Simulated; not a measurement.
**ZrO+ (doublet): from Hartree-Fock to the top rungs, def2-TZVPP**

How much of the correlation energy of ZrO+ (doublet) does each wave-function method recover here?

The runs use an electronic-structure code, Gaussian basis; def2-TZVPP, core rule «outside noble gas», up to 5 orbitals frozen.

Plan: UHF; CCSD(T) on ROHF; CCSD(T) on UHF; CCSDT(Q) on ROHF; CCSDT(Q) on UHF.

17 further runs of the same task are left out: 11 for a known fault of the program, 6 set aside as unsound or not needed.

## Step 1: The system

The geometry is a PBE0/def2-TZVP stationary point (not a proven minimum) of the parent state, kept for this charge and spin. No spin-orbit coupling is included. Elements past krypton take def2 core potentials.

2 atoms, charge 1, spin multiplicity 2.

Atoms are counted from 1 here; the program's logs count them from 0.

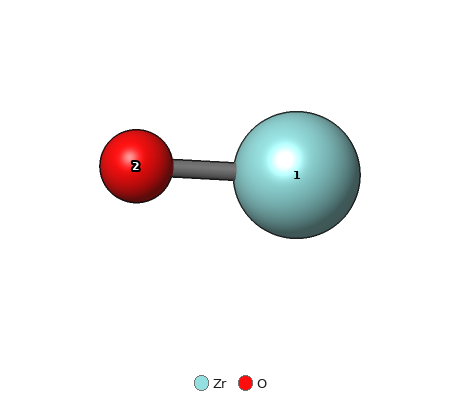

The structure; zirconium light teal, oxygen red; atoms are numbered from 1 in the order of the file.

In the tables R marks a restricted open-shell determinant and U an unrestricted one; energies count from the table's Hartree-Fock row.

## Step 2: UHF

File in.yaml:

```yaml
crystal:
  periodic: [false, false, false]
  atoms:
    - {symbol: Zr, position_ang: [0.000000, 0.000000, 0.000000]}
    - {symbol: O, position_ang: [0.000000, 0.000000, 1.723000]}
basis:
  gaussian: {orbitals: def2-TZVPP}
total_charge: 1
magnetization: {spin_polarized: true, initial_magnetization: 1}
hamiltonian: {xc: hf}
output: {orbitals: {seedname: orbitals}}
```

Run with:

```console
$ dft run in.yaml --threads 1 --pin off --events-out ev --progress --plain --max-ram 4096MiB --backend cpu
```

Log:

```text
Functional definition: HF
  name "HF"
  cite "Fock, Z. Phys. 61, 126 (1930) doi:10.1007/BF01340294"
  parent pbe
  exchange = exact_x
  correlation = 0
628 factors; their error is unknown
mean field evaluation 1: about -3273.9086 eV, gradient 7.5e1 eV
mean field evaluation 2: about -3167.8954 eV, gradient 1.6e2 eV
mean field evaluation 4: about -3296.7172 eV, gradient 2.0e0 eV
mean field evaluation 8: about -3296.7655 eV, gradient 2.4e-1 eV
mean field evaluation 16: about -3296.8907 eV, gradient 3.3e-1 eV
mean field evaluation 32: about -3297.5747 eV, gradient 2.6e-2 eV
mean field evaluation 64: about -3296.7451 eV, gradient 4.9e0 eV
mean field evaluation 96: about -3294.7216 eV, gradient 7.3e-1 eV
mean field evaluation 128: about -3292.2288 eV, gradient 2.2e1 eV
mean field evaluation 160: about -3295.2423 eV, gradient 3.3e0 eV
mean field evaluation 192: about -3296.7654 eV, gradient 2.4e-1 eV
mean field evaluation 224: about -3294.3328 eV, gradient 5.5e0 eV
mean field -3297.57408320 eV, -121.1836123815 hartree, gradient 2.3e-5 eV, S^2 0.779214; 5 other end points of the search recorded, 0 dependent functions left out
reference -3297.57408320 eV, -121.1836123815 hartree; 10, 9 occupied and 77, 78 virtual orbitals, 628 factors
Total energy: -3297.57408320 eV, -121.1836123815 hartree
```

It took 3.4 s on 1 thread of AMD EPYC 7R13, shared host.

From the report: ⟨S²⟩ of the determinant 0.779 (pure doublet: 0.75).

## Step 3: CCSD(T) on ROHF

File in.yaml:

```yaml
crystal:
  periodic: [false, false, false]
  atoms:
    - {symbol: Zr, position_ang: [0.000000, 0.000000, 0.000000]}
    - {symbol: O, position_ang: [0.000000, 0.000000, 1.723000]}
basis:
  gaussian: {orbitals: def2-TZVPP}
total_charge: 1
magnetization: {spin_polarized: false, initial_magnetization: 1}
correlation: {method: ccsd_t, electrons: outside_noble_gas}
output: {forces: true}
```

Launched as before.

Log:

```text
Functional definition: HF
  name "HF"
  cite "Fock, Z. Phys. 61, 126 (1930) doi:10.1007/BF01340294"
  parent pbe
  exchange = exact_x
  correlation = 0
583 factors; integrals over basis functions are off by at most 8.3e-4 eV
mean field evaluation 1: about -3273.9394 eV, gradient 1.1e2 eV
mean field evaluation 2: about -3273.9501 eV, gradient 1.1e2 eV
mean field evaluation 4: about -3294.5171 eV, gradient 3.0e1 eV
mean field evaluation 8: about -3296.8588 eV, gradient 1.0e0 eV
mean field evaluation 16: about -3296.8662 eV, gradient 2.4e-3 eV
mean field evaluation 32: about -3297.4791 eV, gradient 2.8e-4 eV
mean field evaluation 64: about -3297.4782 eV, gradient 5.0e-1 eV
mean field evaluation 96: about -3296.8659 eV, gradient 3.0e-1 eV
mean field evaluation 128: about -3297.0442 eV, gradient 5.7e0 eV
mean field evaluation 160: about -3293.7349 eV, gradient 5.6e0 eV
mean field evaluation 192: about -3297.3971 eV, gradient 8.5e-1 eV
mean field evaluation 224: about -3293.9380 eV, gradient 1.6e0 eV
mean field evaluation 256: about -3293.3671 eV, gradient 3.0e-1 eV
mean field evaluation 288: about -3292.7715 eV, gradient 4.2e0 eV
mean field evaluation 320: about -3295.5588 eV, gradient 6.2e-2 eV
mean field evaluation 352: about -3294.0787 eV, gradient 2.2e-4 eV
mean field evaluation 384: about -3293.8737 eV, gradient 6.8e-3 eV
mean field evaluation 416: about -3293.8737 eV, gradient 5.6e-2 eV
mean field evaluation 448: about -3293.8988 eV, gradient 5.1e-1 eV
mean field evaluation 480: about -3293.3887 eV, gradient 6.0e-2 eV
mean field evaluation 512: about -3293.3883 eV, gradient 1.2e-1 eV
mean field evaluation 544: about -3292.5955 eV, gradient 8.3e-4 eV
mean field evaluation 576: about -3285.2265 eV, gradient 5.0e-2 eV
mean field evaluation 608: about -3284.9643 eV, gradient 9.3e0 eV
mean field evaluation 640: about -3284.7562 eV, gradient 3.9e-1 eV
mean field evaluation 672: about -3284.7387 eV, gradient 2.1e-2 eV
mean field evaluation 704: about -3284.9320 eV, gradient 7.0e-2 eV
mean field evaluation 736: about -3284.7641 eV, gradient 1.0e1 eV
mean field evaluation 768: about -3284.4530 eV, gradient 9.5e-3 eV
mean field evaluation 800: about -3290.7784 eV, gradient 2.1e-1 eV
mean field evaluation 832: about -3293.9001 eV, gradient 1.3e-2 eV
mean field evaluation 864: about -3293.8687 eV, gradient 9.2e-1 eV
mean field evaluation 896: about -3297.4791 eV, gradient 1.7e-3 eV
mean field evaluation 928: about -3291.2094 eV, gradient 5.0e-2 eV
mean field evaluation 960: about -3294.0787 eV, gradient 1.8e-1 eV
mean field -3297.47912842 eV, -121.1801228578 hartree, gradient 3.6e-6 eV, S^2 0.750000; 13 other end points of the search recorded, 0 dependent functions left out
mean field evaluation 992: about -3295.9242 eV, gradient 1.3e1 eV
mean field evaluation 1024: about -3297.5742 eV, gradient 2.9e-4 eV
mean field evaluation 1056: about -3297.4021 eV, gradient 5.5e0 eV
mean field evaluation 1088: about -3294.4895 eV, gradient 4.4e0 eV
determinant -3297.47912842 eV, -121.1801228578 hartree, with singles and doubles -3305.99403181 eV, -121.4930397859 hartree
determinant -3296.86623231 eV, -121.1575993412 hartree, with singles and doubles -3305.54006448 eV, -121.4763567942 hartree
determinant -3295.55885673 eV, -121.1095541748 hartree, with singles and doubles -3304.02996214 eV, -121.4208615567 hartree
determinant -3294.07865351 eV, -121.0551577098 hartree, with singles and doubles -3302.59394832 eV, -121.3680890220 hartree
determinant -3293.90010575 eV, -121.0485962005 hartree, with singles and doubles -3301.06409367 eV, -121.3118679006 hartree
determinant -3293.87368428 eV, -121.0476252296 hartree, with singles and doubles -3300.93159655 eV, -121.3069987214 hartree
determinant -3297.47912842 eV, -121.1801228578 hartree, with singles and doubles -3305.96908301 eV, -121.4921229341 hartree
determinant -3296.86623231 eV, -121.1575993412 hartree, with singles and doubles -3305.51049606 eV, -121.4752701748 hartree
5 core orbitals not correlated: weight in the atoms' cores, before any rotation towards them, 0.917 or more for the frozen orbitals, at most 0.074 for the correlated occupied ones
reference -3297.47912842 eV, -121.1801228578 hartree; 5, 4 occupied and 77, 78 virtual orbitals, 583 factors
second order -9.16792458 eV of doubles, -0.00511562 eV of singles
cycle   1  -8.48996046 eV  change   -5.9e-6 eV  update   3.9e-6
cycle   2  -8.48995781 eV  change    2.6e-6 eV  update   2.7e-6
cycle   3  -8.48995854 eV  change   -7.4e-7 eV  update   2.1e-6
cycle   4  -8.48995836 eV  change    1.9e-7 eV  update   1.3e-6
cycle   5  -8.48995877 eV  change   -4.1e-7 eV  update   1.2e-6
cycle   6  -8.48995789 eV  change    8.8e-7 eV  update   9.1e-7
cycle   7  -8.48995872 eV  change   -8.3e-7 eV  update   6.5e-7
cycle   8  -8.48995842 eV  change    3.0e-7 eV  update   3.5e-7
perturbative correction -0.58785475 eV, -0.0216032636 hartree
the calculation of the forces begins
Total energy: -3306.55694159 eV, -121.5137263385 hartree
Atom 0 at     0.000000     0.000000     0.000000 Å, force     0.000000    -0.000000     0.501057 eV/Å
Atom 1 at     0.000000     0.000000     1.723000 Å, force     0.000000     0.000000    -0.501057 eV/Å
Dipole moment:    -0.000000     0.000000    -1.338733 e Å
```

Wall time 41 s (1 thread of AMD EPYC 7R13, shared host); peak memory 0.66 GiB.

From the report: correlation -9.0778 eV; T1 0.035; largest double amplitude 0.04.

## Step 4: CCSD(T) on UHF

in.yaml, as its differences from that of step 3:

```diff
@@ -8,3 +8,3 @@
 total_charge: 1
-magnetization: {spin_polarized: false, initial_magnetization: 1}
+magnetization: {spin_polarized: true, initial_magnetization: 1}
 correlation: {method: ccsd_t, electrons: outside_noble_gas}
```

Same command.

Log:

```text
Functional definition: HF
  name "HF"
  cite "Fock, Z. Phys. 61, 126 (1930) doi:10.1007/BF01340294"
  parent pbe
  exchange = exact_x
  correlation = 0
583 factors; integrals over basis functions are off by at most 8.3e-4 eV
mean field evaluation 1: about -3274.0260 eV, gradient 7.5e1 eV
mean field evaluation 2: about -3274.0367 eV, gradient 7.5e1 eV
mean field evaluation 4: about -3295.9242 eV, gradient 1.3e1 eV
mean field evaluation 8: about -3296.8790 eV, gradient 3.6e-1 eV
mean field evaluation 16: about -3296.8910 eV, gradient 1.0e-1 eV
mean field evaluation 32: about -3297.5761 eV, gradient 2.0e-1 eV
mean field evaluation 64: about -3296.8872 eV, gradient 1.6e-1 eV
mean field evaluation 96: about -3297.5640 eV, gradient 3.4e-1 eV
mean field evaluation 128: about -3294.7662 eV, gradient 9.7e-2 eV
mean field evaluation 160: about -3296.9120 eV, gradient 6.9e0 eV
mean field evaluation 192: about -3297.5672 eV, gradient 9.5e-1 eV
mean field evaluation 224: about -3297.5567 eV, gradient 1.7e0 eV
mean field evaluation 256: about -3295.2384 eV, gradient 2.5e0 eV
mean field evaluation 288: about -3294.7499 eV, gradient 1.4e-1 eV
mean field evaluation 320: about -3294.7409 eV, gradient 4.3e-2 eV
mean field evaluation 352: about -3294.8516 eV, gradient 1.7e-1 eV
mean field evaluation 384: about -3294.7305 eV, gradient 1.4e-2 eV
mean field evaluation 416: about -3294.6639 eV, gradient 6.7e-1 eV
mean field evaluation 448: about -3294.7244 eV, gradient 1.5e-1 eV
mean field evaluation 480: about -3295.0595 eV, gradient 2.4e0 eV
mean field evaluation 512: about -3294.6811 eV, gradient 1.7e-2 eV
mean field evaluation 544: about -3292.2673 eV, gradient 2.3e1 eV
mean field evaluation 576: about -3296.8717 eV, gradient 7.4e-1 eV
mean field evaluation 608: about -3294.1569 eV, gradient 2.7e-4 eV
mean field evaluation 640: about -3292.0048 eV, gradient 4.8e0 eV
mean field evaluation 672: about -3294.8150 eV, gradient 1.0e0 eV
mean field evaluation 704: about -3294.8398 eV, gradient 1.3e-1 eV
mean field evaluation 736: about -3294.6994 eV, gradient 1.7e-1 eV
mean field evaluation 768: about -3294.6711 eV, gradient 1.1e-1 eV
mean field evaluation 800: about -3294.7419 eV, gradient 1.8e-2 eV
mean field evaluation 832: about -3294.7444 eV, gradient 1.5e0 eV
mean field evaluation 864: about -3294.7211 eV, gradient 1.1e0 eV
mean field evaluation 896: about -3295.3466 eV, gradient 1.1e-1 eV
mean field evaluation 928: about -3295.3271 eV, gradient 1.0e0 eV
mean field evaluation 960: about -3295.3538 eV, gradient 7.2e-4 eV
mean field evaluation 992: about -3294.0070 eV, gradient 5.6e-3 eV
mean field evaluation 1024: about -3294.0069 eV, gradient 2.5e-2 eV
mean field evaluation 1056: about -3294.7343 eV, gradient 1.9e-2 eV
mean field evaluation 1088: about -3294.7311 eV, gradient 3.1e-2 eV
mean field evaluation 1120: about -3294.7368 eV, gradient 2.4e-1 eV
mean field -3297.57419512 eV, -121.1836164946 hartree, gradient 3.2e-6 eV, S^2 0.779213; 24 other end points of the search recorded, 0 dependent functions left out
determinant -3297.57419512 eV, -121.1836164946 hartree, with singles and doubles -3306.04744199 eV, -121.4950025739 hartree
determinant -3296.89144371 eV, -121.1585258430 hartree, with singles and doubles -3305.54531637 eV, -121.4765497975 hartree
determinant -3295.64343588 eV, -121.1126624011 hartree, with singles and doubles -3304.07896429 eV, -121.4226623525 hartree
determinant -3295.35381326 eV, -121.1020189662 hartree, with singles and doubles -3301.84418847 eV, -121.3405358559 hartree
determinant -3295.34695488 eV, -121.1017669254 hartree, with singles and doubles -3301.83441782 eV, -121.3401767912 hartree
determinant -3294.89508940 eV, -121.0851611754 hartree, with singles and doubles -3301.55500025 eV, -121.3299083849 hartree
determinant -3294.83856618 eV, -121.0830839852 hartree, with singles and doubles -3301.43685834 eV, -121.3255667497 hartree
determinant -3294.76644816 eV, -121.0804336970 hartree, with singles and doubles -3301.55694134 eV, -121.3299797185 hartree
determinant -3294.74196179 eV, -121.0795338396 hartree, with singles and doubles -3301.54091115 eV, -121.3293906198 hartree
determinant -3294.73434389 eV, -121.0792538869 hartree, with singles and doubles -3301.42242152 eV, -121.3250362063 hartree
determinant -3294.73053520 eV, -121.0791139200 hartree, with singles and doubles -3301.53638328 eV, -121.3292242237 hartree
determinant -3294.72347016 eV, -121.0788542845 hartree, with singles and doubles -3301.61226435 eV, -121.3320128017 hartree
determinant -3294.68113678 eV, -121.0772985618 hartree, with singles and doubles -3301.49124709 eV, -121.3275654993 hartree
determinant -3294.15687221 eV, -121.0580321940 hartree, with singles and doubles -3300.68941701 eV, -121.2980987876 hartree
determinant -3297.57419512 eV, -121.1836164946 hartree, with singles and doubles -3306.02892464 eV, -121.4943220735 hartree
determinant -3296.89144371 eV, -121.1585258430 hartree, with singles and doubles -3305.52043679 eV, -121.4756354896 hartree
5 core orbitals not correlated: weight in the atoms' cores, before any rotation towards them, 0.908 or more for the frozen orbitals, at most 0.083 for the correlated occupied ones
reference -3297.57419512 eV, -121.1836164946 hartree; 5, 4 occupied and 77, 78 virtual orbitals, 583 factors
second order -9.10768098 eV of doubles, -0.00000000 eV of singles
cycle   1  -8.45473143 eV  change   -1.9e-6 eV  update   5.1e-6
cycle   2  -8.45473236 eV  change   -9.3e-7 eV  update   4.0e-6
cycle   3  -8.45473225 eV  change    1.1e-7 eV  update   3.3e-6
cycle   4  -8.45473299 eV  change   -7.4e-7 eV  update   2.2e-6
cycle   5  -8.45473293 eV  change    6.3e-8 eV  update   1.8e-6
cycle   6  -8.45473166 eV  change    1.3e-6 eV  update   1.2e-6
cycle   7  -8.45473313 eV  change   -1.5e-6 eV  update   5.9e-7
cycle   8  -8.45473262 eV  change    5.1e-7 eV  update   2.7e-7
perturbative correction -0.58135092 eV, -0.0213642522 hartree
the calculation of the forces begins
Total energy: -3306.61027866 eV, -121.5156864398 hartree
Atom 0 at     0.000000     0.000000     0.000000 Å, force    -0.000000    -0.000000     0.559961 eV/Å
Atom 1 at     0.000000     0.000000     1.723000 Å, force     0.000000    -0.000000    -0.559961 eV/Å
Dipole moment:     0.000000     0.000000    -1.345499 e Å
```

Run time: 57 s. Hardware: 1 thread of AMD EPYC 7R13, shared host; peak memory 0.66 GiB.

From the report: ⟨S²⟩ of the determinant 0.779 (pure doublet: 0.75); correlation -9.0361 eV; T1 0.035; largest double amplitude 0.04.

## Step 5: CCSDT(Q) on ROHF

File in.yaml:

```yaml
crystal:
  periodic: [false, false, false]
  atoms:
    - {symbol: Zr, position_ang: [0.000000, 0.000000, 0.000000]}
    - {symbol: O, position_ang: [0.000000, 0.000000, 1.723000]}
basis:
  gaussian: {orbitals: def2-TZVPP}
total_charge: 1
magnetization: {spin_polarized: false, initial_magnetization: 1}
correlation: {method: ccsdt_q, electrons: outside_noble_gas}
```

Run with:

```console
$ dft run in.yaml --threads 2 --pin off --events-out ev --progress --plain --max-ram 24576MiB --backend cuda --devices 0, --max-vram 18GiB
```

Log:

```text
Functional definition: HF
  name "HF"
  cite "Fock, Z. Phys. 61, 126 (1930) doi:10.1007/BF01340294"
  parent pbe
  exchange = exact_x
  correlation = 0
1067 factors; integrals over basis functions are off by at most 1.9e-7 eV
mean field evaluation 1: about -3273.9443 eV, gradient 1.1e2 eV
mean field evaluation 2: about -3273.9510 eV, gradient 1.1e2 eV
mean field evaluation 4: about -3294.5179 eV, gradient 3.0e1 eV
mean field evaluation 8: about -3296.8645 eV, gradient 3.1e-1 eV
mean field evaluation 16: about -3296.8662 eV, gradient 1.4e-3 eV
mean field evaluation 32: about -3296.5401 eV, gradient 1.0e1 eV
mean field evaluation 64: about -3296.3495 eV, gradient 1.0e1 eV
mean field evaluation 96: about -3296.8661 eV, gradient 1.8e-1 eV
mean field evaluation 128: about -3297.4874 eV, gradient 2.6e-3 eV
mean field evaluation 160: about -3294.0895 eV, gradient 7.5e0 eV
mean field evaluation 192: about -3293.8737 eV, gradient 1.4e-4 eV
mean field evaluation 224: about -3293.3621 eV, gradient 5.4e-1 eV
mean field evaluation 256: about -3292.0951 eV, gradient 2.8e0 eV
mean field evaluation 288: about -3294.0787 eV, gradient 4.9e-3 eV
mean field evaluation 320: about -3293.8737 eV, gradient 6.0e-2 eV
mean field evaluation 352: about -3293.8737 eV, gradient 6.0e-2 eV
mean field evaluation 384: about -3293.9001 eV, gradient 3.5e-3 eV
mean field evaluation 416: about -3293.3889 eV, gradient 9.1e-3 eV
mean field evaluation 448: about -3293.3888 eV, gradient 1.2e-2 eV
mean field evaluation 480: about -3285.2260 eV, gradient 8.5e-2 eV
mean field evaluation 512: about -3285.2269 eV, gradient 2.6e-4 eV
mean field evaluation 544: about -3285.2202 eV, gradient 4.8e-4 eV
mean field evaluation 576: about -3284.7388 eV, gradient 1.9e-2 eV
mean field evaluation 608: about -3284.9320 eV, gradient 3.8e-3 eV
mean field evaluation 640: about -3284.9973 eV, gradient 1.8e-3 eV
mean field evaluation 672: about -3284.4441 eV, gradient 3.4e-1 eV
mean field evaluation 704: about -3290.6876 eV, gradient 3.2e0 eV
mean field evaluation 736: about -3293.8737 eV, gradient 5.3e-2 eV
mean field evaluation 768: about -3295.5588 eV, gradient 8.9e-2 eV
mean field evaluation 800: about -3290.7793 eV, gradient 3.2e-2 eV
mean field evaluation 832: about -3292.6844 eV, gradient 6.0e0 eV
mean field -3297.47913958 eV, -121.1801232680 hartree, gradient 2.5e-6 eV, S^2 0.750000; 14 other end points of the search recorded, 0 dependent functions left out
mean field evaluation 864: about -3296.8915 eV, gradient 7.1e-3 eV
mean field evaluation 896: about -3294.3578 eV, gradient 4.5e0 eV
mean field evaluation 928: about -3295.1109 eV, gradient 4.4e0 eV
determinant -3297.47913958 eV, -121.1801232680 hartree, with singles and doubles -3305.99404801 eV, -121.4930403810 hartree
determinant -3296.86624250 eV, -121.1575997156 hartree, with singles and doubles -3305.54007904 eV, -121.4763573293 hartree
determinant -3295.55886803 eV, -121.1095545902 hartree, with singles and doubles -3304.02997966 eV, -121.4208622005 hartree
determinant -3294.07866284 eV, -121.0551580528 hartree, with singles and doubles -3302.59398316 eV, -121.3680903026 hartree
determinant -3293.90011725 eV, -121.0485966232 hartree, with singles and doubles -3301.06411308 eV, -121.3118686139 hartree
determinant -3293.87369482 eV, -121.0476256170 hartree, with singles and doubles -3300.93161387 eV, -121.3069993578 hartree
determinant -3297.47913958 eV, -121.1801232680 hartree, with singles and doubles -3305.96909152 eV, -121.4921232470 hartree
determinant -3296.86624250 eV, -121.1575997156 hartree, with singles and doubles -3305.51050231 eV, -121.4752704045 hartree
5 core orbitals not correlated: weight in the atoms' cores, before any rotation towards them, 0.917 or more for the frozen orbitals, at most 0.074 for the correlated occupied ones
reference -3297.47913958 eV, -121.1801232680 hartree; 5, 4 occupied and 77, 78 virtual orbitals, 1067 factors
second order -9.16793130 eV of doubles, -0.00511562 eV of singles
cycle   1  -7.75744924 eV  change     1.4e0 eV  update   2.2e-1
cycle   2  -8.65848042 eV  change   -9.0e-1 eV  update   2.4e-1
cycle   3  -8.95468792 eV  change   -3.0e-1 eV  update   3.7e-2
cycle   4  -9.10332413 eV  change   -1.5e-1 eV  update   2.0e-2
cycle   5  -9.07582812 eV  change    2.7e-2 eV  update   1.2e-2
cycle   6  -9.04678627 eV  change    2.9e-2 eV  update   5.3e-3
cycle   7  -9.04788857 eV  change   -1.1e-3 eV  update   3.2e-3
cycle   8  -9.05867389 eV  change   -1.1e-2 eV  update   1.9e-3
cycle   9  -9.05965284 eV  change   -9.8e-4 eV  update   1.1e-3
cycle  10  -9.05854224 eV  change    1.1e-3 eV  update   5.9e-4
cycle  11  -9.05752910 eV  change    1.0e-3 eV  update   3.7e-4
cycle  12  -9.05771257 eV  change   -1.8e-4 eV  update   2.7e-4
cycle  13  -9.05764167 eV  change    7.1e-5 eV  update   1.2e-4
cycle  14  -9.05749832 eV  change    1.4e-4 eV  update   7.3e-5
cycle  15  -9.05757641 eV  change   -7.8e-5 eV  update   4.8e-5
cycle  16  -9.05761658 eV  change   -4.0e-5 eV  update   2.7e-5
cycle  17  -9.05761499 eV  change    1.6e-6 eV  update   1.6e-5
cycle  18  -9.05760031 eV  change    1.5e-5 eV  update   8.3e-6
cycle  19  -9.05760117 eV  change   -8.6e-7 eV  update   5.6e-6
cycle  20  -9.05759884 eV  change    2.3e-6 eV  update   3.7e-6
cycle  21  -9.05759389 eV  change    5.0e-6 eV  update   2.2e-6
cycle  22  -9.05759488 eV  change   -9.9e-7 eV  update   1.3e-6
cycle  23  -9.05759583 eV  change   -9.5e-7 eV  update   9.4e-7
perturbative correction 0.00116592 eV, 0.0000428467 hartree
Total energy: -3306.53556949 eV, -121.5129409285 hartree
```

Wall time 21 s (1 × H100 (card shared with other runs) with 2 threads of AMD EPYC 7R13, shared host); peak host memory 0.86 GiB.

From the report: correlation -9.0564 eV; T1 0.035; largest double amplitude 0.05.

[end of part 1 of 2]
